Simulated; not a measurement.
# BHO (singlet): correlated methods under varied settings at scale of all distances = 1.131

What do other methods and options give for BHO (singlet) at this geometry, and how long do they take?

Computed with an electronic-structure code, Gaussian basis. Level: the settings change from run to run.

20 further runs of the same task are left out: 2 for a mislabelled method, 4 for a known fault of the program, 10 that didn't finish, 4 set aside as unsound or not needed.

### 1 The system

The geometry derives from a PBE0/def2-TZVP stationary point (not a proven minimum). All distances are scaled together.

3 atoms, charge 0, spin multiplicity 1.

Atoms are counted from 1 here; the program's logs count them from 0.

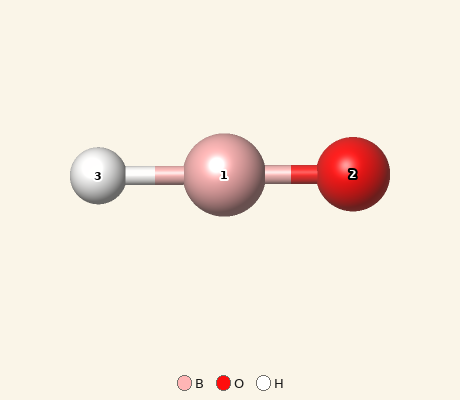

The geometry (boron pink, oxygen red, hydrogen white); atoms are numbered from 1 in the order of the file.

### 2 NEVPT2(4,5)/6-31G

Input file in.yaml:

```yaml
crystal:
  periodic: [false, false, false]
  atoms:
    - {symbol: B, position_ang: [0.000000, 0.000000, 0.009521]}
    - {symbol: O, position_ang: [0.000000, 0.000000, -1.345373]}
    - {symbol: H, position_ang: [0.000000, 0.000000, 1.335852]}
basis:
  gaussian: {orbitals: 6-31G}
correlation: {method: sc_nevpt2, electrons: outside_noble_gas, active_space: {window: {electrons: 4, orbitals: 5}}}
output: {forces: true}
```

Command:

```bash
> dft run in.yaml --threads 1 --pin off --events-out ev --progress --plain --max-ram 2393MiB
```

Standard output:

```text
Functional definition: HF
  name "HF"
  cite "Fock, Z. Phys. 61, 126 (1930) doi:10.1007/BF01340294"
  parent pbe
  exchange = exact_x
  correlation = 0
233 factors; integrals over basis functions are off by at most 2.5e-4 eV
mean field evaluation 1: about -2718.7246 eV, gradient 4.2e1 eV
mean field evaluation 2: about -2718.7274 eV, gradient 4.2e1 eV
mean field evaluation 4: about -2723.1661 eV, gradient 2.1e0 eV
mean field evaluation 8: about -2723.1934 eV, gradient 1.6e-1 eV
mean field -2723.19368946 eV, -100.0755222408 hartree, gradient 1.7e-6 eV, S^2 0.000000; 0 other end points of the search recorded, 0 dependent functions left out
reference -2723.19368946 eV, -100.0755222408 hartree; 7, 7 occupied and 13, 13 virtual orbitals, 233 factors
state -2725.41575467 eV, -100.1571816309 hartree
state -2725.41575467 eV, -100.1571816309 hartree; corrected -2728.68638865 eV, -100.2773752129 hartree
the calculation of the forces begins
Total energy: -2728.68638865 eV, -100.2773752129 hartree
Atom 0 at     0.000000     0.000000     0.009521 Å, force    -0.000000    -0.000000    -3.567639 eV/Å
Atom 1 at     0.000000     0.000000    -1.345373 Å, force     0.000000     0.000000     6.606004 eV/Å
Atom 2 at     0.000000     0.000000     1.335852 Å, force     0.000000     0.000000    -3.038365 eV/Å
Dipole moment:     0.000000     0.000000     0.585685 e Å
```

Wall time 0.72 s (1 thread of Arm Neoverse V1, shared host).

From the report: 100 determinants; active occupations 1.94, 1.93, 0.06, 0.06, 0.00.

### 3 CCSD on RHF/pcseg-2

Input file in.yaml:

```yaml
crystal:
  periodic: [false, false, false]
  atoms:
    - {symbol: B, position_ang: [0.000000, 0.000000, 0.009521]}
    - {symbol: O, position_ang: [0.000000, 0.000000, -1.345373]}
    - {symbol: H, position_ang: [0.000000, 0.000000, 1.335852]}
basis:
  gaussian: {orbitals: pcseg-2, point_charges: [{charge: -0.50, position_ang: [2.839, -0.285, 0.173]}]}
magnetization: {spin_polarized: false}
correlation: {method: ccsd, electrons: outside_noble_gas}
accuracy: high
scf: {lower_state_search: off}
```

Launched as before.

Standard output, cut to the lines that bear on the results:

```text
Functional definition: HF
  name "HF"
  cite "Fock, Z. Phys. 61, 126 (1930) doi:10.1007/BF01340294"
  parent pbe
[...]
1097 factors; integrals over basis functions are off by at most 3.4e-9 eV
[...]
mean field -2725.46426387 eV, -100.1589643111 hartree, gradient 3.1e-8 eV, S^2 0.000000; 0 other end points of the search recorded, 0 dependent functions left out
2 core orbitals not correlated: weight in the atoms' cores, before any rotation towards them, 1.000 or more for the frozen orbitals, at most 0.000 for the correlated occupied ones
reference -2725.46426387 eV, -100.1589643111 hartree; 5, 5 occupied and 67, 67 virtual orbitals, 1097 factors
second order -9.27002663 eV of doubles, -0.00000000 eV of singles
cycle   1  -8.74770422 eV  change    5.2e-1 eV  update   1.3e-1
[...]
cycle  24  -9.25593011 eV  change  -9.5e-10 eV  update  3.9e-10
Total energy: -2734.72019398 eV, -100.4991134687 hartree
Checks for a lower state left out: stability, starts, cluster_reference, orbital_swaps, neighbouring_geometries, increment
```

It took 2.6 s on 1 thread of Arm Neoverse V1, shared host; peak memory 0.31 GiB.

From the report: correlation -9.2559 eV; T1 0.028; largest double amplitude 0.05.

### 4 CISD/cc-pVTZ

Input file in.yaml:

```yaml
crystal:
  periodic: [false, false, false]
  atoms:
    - {symbol: B, position_ang: [0.000000, 0.000000, 0.009521]}
    - {symbol: O, position_ang: [0.000000, 0.000000, -1.345373]}
    - {symbol: H, position_ang: [0.000000, 0.000000, 1.335852]}
basis:
  gaussian: {orbitals: cc-pVTZ}
correlation: {active_space: {ras: {orbitals: [5, 0, 67], electrons: 10, max_holes: 2, max_particles: 2}, fixed_orbitals: true}}
scf: {lower_state_search: off}
```

The command is unchanged.

Standard output:

```text
Functional definition: HF
  name "HF"
  cite "Fock, Z. Phys. 61, 126 (1930) doi:10.1007/BF01340294"
  parent pbe
  exchange = exact_x
  correlation = 0
these checks for a lower state are left out or cut short: stability, starts, cluster_reference, orbital_swaps, neighbouring_geometries, increment
443 factors; integrals over basis functions are off by at most 1.0e-3 eV
mean field evaluation 1: about -2720.8480 eV, gradient 4.4e1 eV
mean field evaluation 2: about -2720.8482 eV, gradient 4.4e1 eV
mean field evaluation 4: about -2725.2419 eV, gradient 2.6e0 eV
mean field evaluation 8: about -2725.2803 eV, gradient 1.6e-1 eV
mean field -2725.28056015 eV, -100.1522133238 hartree, gradient 2.4e-6 eV, S^2 0.000000; 0 other end points of the search recorded, 0 dependent functions left out
reference -2725.28056015 eV, -100.1522133238 hartree; 7, 7 occupied and 67, 67 virtual orbitals, 443 factors
state -2734.04860424 eV, -100.4744330010 hartree
Total energy: -2734.04860424 eV, -100.4744330010 hartree
Checks for a lower state left out: stability, starts, cluster_reference, orbital_swaps, neighbouring_geometries, increment
```

It took 2.3 s on 1 thread of Arm Neoverse V1, shared host.

From the report: 41,734 determinants.

### 5 CCSDT(Q) on UHF/6-31G*

Input file in.yaml:

```yaml
crystal:
  periodic: [false, false, false]
  atoms:
    - {symbol: B, position_ang: [0.000000, 0.000000, 0.009521]}
    - {symbol: O, position_ang: [0.000000, 0.000000, -1.345373]}
    - {symbol: H, position_ang: [0.000000, 0.000000, 1.335852]}
basis:
  gaussian: {orbitals: "6-31G*", point_charges: [{charge: -0.50, position_ang: [4.999, -0.584, 0.197]}]}
magnetization: {spin_polarized: true, initial_magnetization: 0}
correlation: {method: ccsdt_q, electrons: valence}
accuracy: high
```

Launched as before.

Standard output, cut to the lines that bear on the results:

```text
Functional definition: HF
  name "HF"
  cite "Fock, Z. Phys. 61, 126 (1930) doi:10.1007/BF01340294"
  parent pbe
[...]
572 factors; integrals over basis functions are off by at most 3.1e-9 eV
[...]
mean field -2724.27808176 eV, -100.1153729228 hartree, gradient 1.5e-8 eV, S^2 0.000000; 2 other end points of the search recorded, 0 dependent functions left out
2 core orbitals not correlated: weight in the atoms' cores, before any rotation towards them, 1.000 or more for the frozen orbitals, at most 0.000 for the correlated occupied ones
reference -2724.27808176 eV, -100.1153729228 hartree; 5, 5 occupied and 25, 25 virtual orbitals, 572 factors
second order -7.54920808 eV of doubles, -0.00000000 eV of singles
cycle   1  -7.09802919 eV  change    4.5e-1 eV  update   1.6e-1
[...]
cycle  24  -7.96300533 eV  change  -7.9e-10 eV  update  4.9e-10
perturbative correction -0.03970030 eV, -0.0014589590 hartree
Total energy: -2732.28078739 eV, -100.4094669303 hartree
```

Wall time 14 s (1 thread of Arm Neoverse V1, shared host); peak memory 0.25 GiB.

From the report: ⟨S²⟩ of the determinant 0.000 (pure singlet: 0.00); correlation -8.0027 eV; T1 0.030; largest double amplitude 0.10.

### 6 The runs in one table

Where basis and cores are those of an earlier FCI/6-31G run (-2729.2508 eV), and the state is the same kind, the miss against it is given.

```tsv
level	correlated	functions	energy (eV)	from FCI (meV)	time
NEVPT2(4,5)/6-31G	outside noble gas	20	-2728.6864	564.4	0.72 s
CCSD on RHF/pcseg-2 (beside a point charge)	outside noble gas	74	-2734.7202		2.6 s
CISD/cc-pVTZ	outside noble gas	74	-2734.0486		2.3 s
CCSDT(Q) on UHF/6-31G* (beside a point charge)	valence	32	-2732.2808		14 s
```

### 7 Summary of results

| quantity | value |
| --- | --- |
| runs | 4 |
| quickest | NEVPT2(4,5)/6-31G, 0.72 s |
| slowest | CCSDT(Q) on UHF/6-31G* (beside a point charge), 14 s |

Total energies in different bases, with other cores or another treatment of relativity can't be set against each other. CCSDT(Q) on UHF/6-31G* (beside a point charge) took 19 times as long as NEVPT2(4,5)/6-31G; the jobs differ in more than the method.
